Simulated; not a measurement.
# Collinear magnetic orders of EuP

A self-consistent run ends on one state, which hangs on the start. Several orders of EuP are therefore started and their energies compared.

Calculated with an electronic-structure code; PBEsol with U = 6 eV on Eu f; plane-wave spin-polarised DFT, collinear, default PAW files, self-consistent single point.

## (1) The starting structure

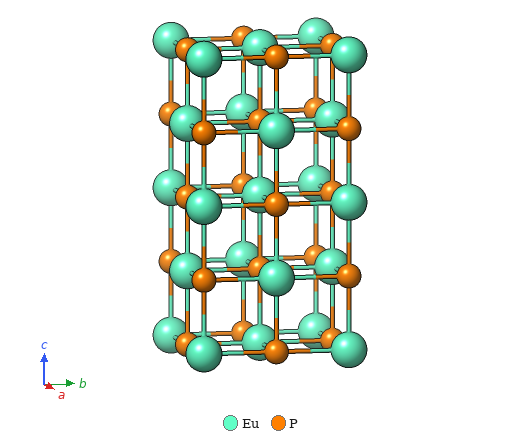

The cell as given, slightly off an axis (europium green, phosphorus orange). 1×1×2 cells are drawn. This picture shows the conventional cell, with its axes. Some periodic images of atoms are drawn too.

Coordinates:

```cif
data_structure
_symmetry_space_group_name_H-M 'P 1'
_symmetry_Int_Tables_number 1
_cell_length_a 4.1833
_cell_length_b 4.1833
_cell_length_c 4.1833
_cell_angle_alpha 60.000
_cell_angle_beta 60.000
_cell_angle_gamma 60.000
_cell_volume 51.77
loop_
_atom_site_label
_atom_site_type_symbol
_atom_site_fract_x
_atom_site_fract_y
_atom_site_fract_z
_atom_site_occupancy
Eu1 Eu 0.00000 0.00000 0.00000 1
P2 P 0.50000 0.50000 0.50000 1
```

## (2) Order 1, typed as ferro +

A self-consistent run from these starting moments shows which magnetic state they lead to.

All moments start parallel, the simplest order.

input.yaml

```yaml
crystal:
  lattice:
    - [0.0, 2.9580733393, 2.9580733393]
    - [2.9580733393, 0.0, 2.9580733393]
    - [2.9580733393, 2.9580733393, 0.0]
  atoms:
    - { symbol: Eu, position: [0.0, 0.0, 0.0], spin: 7.0 }
    - { symbol: P, position: [0.5, 0.5, 0.5] }
magnetization:
  spin_polarized: true
kpoints:
  mp_grid: { grid: [12, 12, 12] }
hamiltonian:
  xc: pbesol
  hubbard: { sites: [{ species: Eu, l: f, u_eff: 6.0 }] }
scf:
  occupations: { method: fermi_dirac, width: 0.15 }
  lower_state_search: "off"
checkpoint:
  write: ground.run
  compress: false
  write_wavefunctions: false
  write_every: 100000
```

Launch:

```console
$ dft run input.yaml --threads 2 --pin off --max-ram 5120MiB --backend cpu --events-out ev --progress --plain --runs-dir out
```

Numbers of over 12 decimals in the logs are rounded to 6 here.

Log:

```text
Eu: projections on atomic orbitals take those of the free atom [Kr 4d10] 4f7 5s2 5p6 5d0 6s2, of charge +0.00 (hamiltonian.pseudopotentials.projection_atoms); the dataset's partial waves leave at most 1.0e-3 of an orbital's norm unspanned inside its sphere
P: projections on atomic orbitals take those of the free atom [Ne] 3s2 3p3, of charge +0.00 (hamiltonian.pseudopotentials.projection_atoms); the dataset's partial waves leave at most 1.0e-7 of an orbital's norm unspanned inside its sphere
Engine: dft, aarch64-unknown-linux-gnu
Pseudopotentials: kind: paw
Pseudopotential: Eu, paw, valence charge 17, recommended cutoff 420 eV (normal), Eu.paw
Pseudopotential: P, paw, valence charge 5, recommended cutoff 420 eV (normal), P.paw
Functional definition: PBEsol
  exchange = pbesol_x
  correlation = pbesol_c
Crystal: 2 atoms, lattice volume = 51.767 Å³
Basis set: ecut = 420 eV, 965 PW (Γ)
Bands: 19, of which v1, the nominal top of the filled ones, is band 11 counted from 1 (10 counted from 0)
Symmetry: 48 space group operations
Space group: Fm-3m (ITA 225), of the structure as read, at distance tolerance 3.7e-5 Å
Magnetic group: BNS 225.116 (UNI 1618), of the structure as read, at distance tolerance 3.7e-5 Å
k-points: 72 of 1728
Non-local potential: Eu, projectors of the file, l = 0: 3, l = 1: 2, l = 2: 2, l = 3: 3
Non-local potential: P, projectors of the file, l = 0: 2, l = 1: 2, l = 2: 2
PAW form: soft (Blöchl's): semilocal exchange-correlation on the pseudo side does not see the compensation charge
PAW frozen core: Eu, regenerated for the run's functional, and the local potential with it (the file was generated under x = pbe(κ = 0.804, μ = 0.219515), c = pbe(β = 0.066725))
PAW frozen core: P, regenerated for the run's functional, and the local potential with it (the file was generated under x = pbe(κ = 0.804, μ = 0.219515), c = pbe(β = 0.066725))
PAW one-centre angular grid: Eu, 590 points (default); XC on 64 Gauss nodes
PAW one-centre angular grid: P, 110 points (default); XC on 64 Gauss nodes
Initial density: superposition of atomic densities (chi_scale 0.1, normalization cell)
Starting moments: Σ|m| = 7 μB on 1 of 2 sites
Initial wavefunctions: pseudopotential atomic-orbital guess
Functional: x = pbesol(κ = 0.804, μ = 0.123457), c = pbesol(β = 0.046)
SCF iter   1: F=—  HF=-9403.863729 eV  |F-HF|=—  |Δ(HF+E_count)|=         —  Δρ=2.79e-1 (↑2.79e-1 ↓2.15e-1)  dr2=2.14e0  dr2_m=2.88e1  M=7.457 μB ∫|m|=7.457 μB  β_m=1.00  ethr=3.10e-3  ⟨swp⟩=5.9  Hψ=13443  notcnv=0
preconditioner: auto → Kerker (q_TF=auto, 2.366 Å⁻¹)  [metal: Δε(μ)=0.006 eV  Ē_g=12.699 eV  σ=0.150 eV  W_gap=0.01  n_scr=14 (ndim 8)  ℏωp=23.1 eV  f_vac=0.000  D(μ)=2.16/eV (n_scr^D=14)]
spin=Collinear: Kerker preconditioning applied to the charge; magnetization (m = ρ↑ − ρ↓) channel mixes plain (no charge-response kernel on spin).
SCF iter   2: F=—  HF=-9397.053417 eV  |F-HF|=—  |Δ(HF+E_count)|=    6.81e0  Δρ=3.87e-2 (↑3.87e-2 ↓2.14e-2)  dr2=3.68e-1  dr2_m=3.80e-1  M=7.121 μB ∫|m|=7.126 μB  β_m=1.00  ethr=3.10e-3  ⟨swp⟩=3.4  Hψ=8152  notcnv=0  defer=135
SCF iter   3: F=—  HF=-9400.328673 eV  |F-HF|=—  |Δ(HF+E_count)|=    3.28e0  Δρ=8.67e-3 (↑8.67e-3 ↓7.65e-3)  dr2=1.36e-1  dr2_m=7.46e-3  M=6.927 μB ∫|m|=7.003 μB  β_m=0.30  ethr=1.67e-3  ⟨swp⟩=3.1  Hψ=6068  notcnv=0  defer=152
SCF iter   4: F=—  HF=-9403.149867 eV  |F-HF|=—  |Δ(HF+E_count)|=    2.82e0  Δρ=1.63e-2 (↑1.63e-2 ↓6.37e-3)  dr2=7.51e-2  dr2_m=4.79e-2  M=6.781 μB ∫|m|=6.923 μB  β_m=0.30  ethr=6.17e-4  ⟨swp⟩=2.9  Hψ=6088  notcnv=0  defer=185
SCF iter   5: F=—  HF=-9404.709012 eV  |F-HF|=—  |Δ(HF+E_count)|=    1.56e0  Δρ=9.22e-3 (↑9.22e-3 ↓7.52e-3)  dr2=1.03e-1  dr2_m=9.44e-3  M=6.916 μB ∫|m|=7.026 μB  β_m=1.00  ethr=3.41e-4  ⟨swp⟩=2.5  Hψ=5687  notcnv=0  defer=191
SCF iter   6: F=—  HF=-9405.393831 eV  |F-HF|=—  |Δ(HF+E_count)|=   6.85e-1  Δρ=3.18e-3 (↑2.02e-3 ↓3.18e-3)  dr2=7.44e-3  dr2_m=1.31e-3  M=6.806 μB ∫|m|=6.996 μB  β_m=1.00  ethr=3.41e-4  ⟨swp⟩=2.8  Hψ=5562  notcnv=0  defer=197
SCF iter   7: F=—  HF=-9405.740429 eV  |F-HF|=—  |Δ(HF+E_count)|=   3.47e-1  Δρ=2.53e-2 (↑2.53e-2 ↓3.56e-3)  dr2=3.23e-1  dr2_m=7.85e-2  M=6.569 μB ∫|m|=6.875 μB  β_m=0.30  ethr=3.38e-5  ⟨swp⟩=3.1  Hψ=6286  notcnv=0  defer=203
SCF iter   8: F=—  HF=-9405.821828 eV  |F-HF|=—  |Δ(HF+E_count)|=   8.14e-2  Δρ=3.74e-3 (↑3.74e-3 ↓1.69e-3)  dr2=1.29e-2  dr2_m=1.12e-3  M=6.692 μB ∫|m|=6.971 μB  β_m=1.00  ethr=3.38e-5  ⟨swp⟩=2.4  Hψ=5488  notcnv=0  defer=205
SCF iter   9: F=—  HF=-9405.887444 eV  |F-HF|=—  |Δ(HF+E_count)|=   6.56e-2  Δρ=1.69e-3 (↑4.07e-4 ↓1.69e-3)  dr2=2.44e-3  dr2_m=2.52e-4  M=6.691 μB ∫|m|=6.994 μB  β_m=1.00  ethr=3.38e-5  ⟨swp⟩=2.5  Hψ=4473  notcnv=0  defer=199
SCF iter  10: F=—  HF=-9405.912410 eV  |F-HF|=—  |Δ(HF+E_count)|=   2.50e-2  Δρ=1.10e-3 (↑1.10e-3 ↓4.79e-4)  dr2=1.47e-4  dr2_m=2.89e-4  M=6.700 μB ∫|m|=7.010 μB  β_m=1.00  ethr=1.11e-5  ⟨swp⟩=2.2  Hψ=3966  notcnv=0  defer=199
SCF iter  11: F=—  HF=-9405.926474 eV  |F-HF|=—  |Δ(HF+E_count)|=   1.41e-2  Δρ=7.08e-4 (↑7.08e-4 ↓2.00e-4)  dr2=3.50e-4  dr2_m=3.86e-5  M=6.701 μB ∫|m|=7.013 μB  β_m=1.00  ethr=6.67e-7  ⟨swp⟩=2.2  Hψ=4143  notcnv=0  defer=199
SCF iter  12: F=—  HF=-9405.934692 eV  |F-HF|=—  |Δ(HF+E_count)|=   8.22e-3  Δρ=1.44e-4 (↑1.17e-4 ↓1.44e-4)  dr2=8.93e-6  dr2_m=6.38e-6  M=6.697 μB ∫|m|=7.012 μB  β_m=0.30  ethr=6.67e-7  ⟨swp⟩=2.4  Hψ=4051  notcnv=0  defer=199
Mixer restart at iter 12: flushing history
spin-set hold released at iteration 12 (site moments contracting): the magnetisation degrees of freedom join the quasi-Newton model from the next iteration; the mixer history was flushed
SCF iter  13: F=—  HF=-9405.938734 eV  |F-HF|=—  |Δ(HF+E_count)|=   4.04e-3  Δρ=1.95e-4 (↑1.95e-4 ↓1.94e-4)  dr2=5.96e-5  dr2_m=4.90e-6  M=6.698 μB ∫|m|=7.013 μB  β_m=0.65  ethr=4.06e-8  ⟨swp⟩=2.7  Hψ=4896  notcnv=0  defer=198
SCF iter  14: F=—  HF=-9405.943117 eV  |F-HF|=—  |Δ(HF+E_count)|=   4.38e-3  Δρ=1.94e-3 (↑1.94e-3 ↓2.52e-4)  dr2=1.66e-3  dr2_m=4.98e-4  M=6.684 μB ∫|m|=7.005 μB  β_m=0.43  ethr=4.06e-8  ⟨swp⟩=3.3  Hψ=6533  notcnv=0  defer=198
SCF iter  15: F=—  HF=-9405.942837 eV  |F-HF|=—  |Δ(HF+E_count)|=   2.81e-4  Δρ=4.24e-4 (↑4.24e-4 ↓1.38e-4)  dr2=4.06e-5  dr2_m=3.61e-5  M=6.694 μB ∫|m|=7.011 μB  β_m=0.72  ethr=4.06e-8  ⟨swp⟩=3.0  Hψ=5294  notcnv=0  defer=198
SCF iter  16: F=—  HF=-9405.942838 eV  |F-HF|=—  |Δ(HF+E_count)|=   1.04e-6  Δρ=2.10e-4 (↑2.10e-4 ↓5.01e-5)  dr2=1.37e-5  dr2_m=7.42e-6  M=6.694 μB ∫|m|=7.012 μB  β_m=0.86  ethr=4.06e-8  ⟨swp⟩=2.0  Hψ=3419  notcnv=0  defer=198
SCF iter  17: F=—  HF=-9405.942837 eV  |F-HF|=—  |Δ(HF+E_count)|=   1.14e-6  Δρ=1.79e-5 (↑1.79e-5 ↓7.01e-6)  dr2=2.28e-7  dr2_m=3.56e-8  M=6.695 μB ∫|m|=7.013 μB  β_m=0.83  ethr=4.06e-8  ⟨swp⟩=2.0  Hψ=3263  notcnv=0  defer=198
SCF iter  18: F=-9405.942837 eV  HF=-9405.942837 eV  |F-HF|=1.59e-9  |Δ(HF+E_count)|=   6.50e-9  Δρ=4.44e-6 (↑4.44e-6 ↓2.09e-6)  dr2=9.52e-9  dr2_m=3.64e-9  M=6.695 μB ∫|m|=7.013 μB  ethr=4.55e-10  ⟨swp⟩=8.8  Hψ=13099  notcnv=0
SCF 1 converged in 18 iterations: F = -9405.942837 eV  dr2 = 9.52e-9
  greatest PAW one-centre occupation: 1.000 electrons in one spin orbital (limit 2), on the Eu atom at site 0 (counted from 0), in its partial waves of l = 0
SCF converged after 18 iterations
Magnetization: 6.6946 μB (14.3473 up, 7.6527 down)
Absolute magnetization: 7.0131 μB (∫|ρ↑−ρ↓|, with the PAW one-centre terms)
Spin contamination: 0.2515 ħ² per cell (⟨S²⟩ above its minimum at these occupations)
Per-site moments (μB) at R_I (Å): [(6.707151, 1.220205), (-0.150753, 1.220205)]
Free energy (F): -9405.942837 eV
Harris-Foulkes:  -9405.942837 eV  (|F-HF|=1.59e-9)
Internal energy: -9405.786379 eV  (E = F + TS)
E sigma→0 (E₀):  -9405.864608 eV
Entropy (-TS):   -0.156457 eV (-78.229 meV/atom)
Fermi energy:    8.578836 eV
--- Per-component energies (eV) ---
  E_band       = -19.137193
  E_kinetic    = 424.571233
  E_local      = -2128.626335  (includes V_loc(G=0)·N_el)
  E_nonlocal   = 506.680221
  E_hartree    = 845.830136
  E_xc         = -238.001369
  E_vxc        = -264.419724  (∫ρ·V_xc dr)
  E_hubbard    = 0.523165  (on-site DFT+U / exact-exchange correction)
  E_vhub       = -19.491689  (the Hubbard potential's part of the band-sum identity)
  E_paw        = -6839.926593  (= ΣΔE_a)
  E_vpaw       = -229.505937  (= ΣTr[D̂ρ^β])
  E_aug_tail   = 0.000003  (compensation charges beyond the density's cutoff)
  E_ewald      = -1977.469767
  E_core_change = 0.632927  (= ΣΔE_core)
  E_smearing   = -0.156457  (= −TS)
  E_closure    = 0.000000  (closes the sum)
  Σ components = -9405.942837   (vs F -9405.942837, Δ=0.00e0)
Occupation matrices written to <dir>
```

It took 8.4 s on 2 threads of Arm Neoverse V1, shared host; peak memory 0.42 GiB; 15 s of CPU time.

Site moment by atom:

```csv
atom,site moment (μB)
Eu1,6.71
P2,-0.15
```

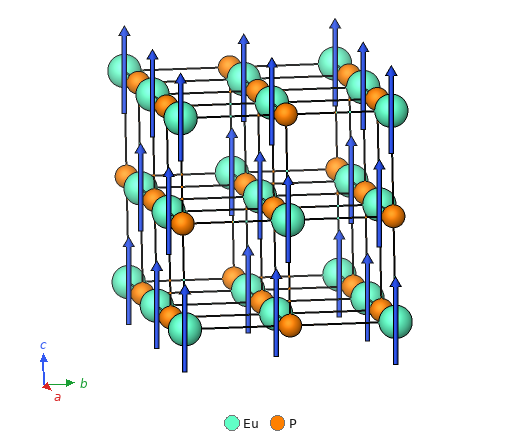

Site moment as arrows, the longest 6.71 μB. Up and down stand for the sign. Arrows give size and sign along the axis of quantisation, drawn up and down the page. 2×1×1 conventional cells are drawn. Some periodic images of atoms are drawn too.

The run ends ferromagnetic, with moments up to 6.71 μB.

[end of part 1 of 2]

[Logs and program files are shortened in this print: banners, set-up blocks, solver, clock and traceback lines can be left out without a mark of their own.]

[Logs are printed without paths, hosts, clocks, repeated set-up lines and the standing remarks that a program may print on its own settings, such as how far it seeks lower states.]

[Hosts, paths, dates, database ids (printed as entryN), source tags and the programs' standing remarks are cut or masked in the printed files.]

[Where a cell is said to come from a database of computed structures, the database is the Materials Project.]
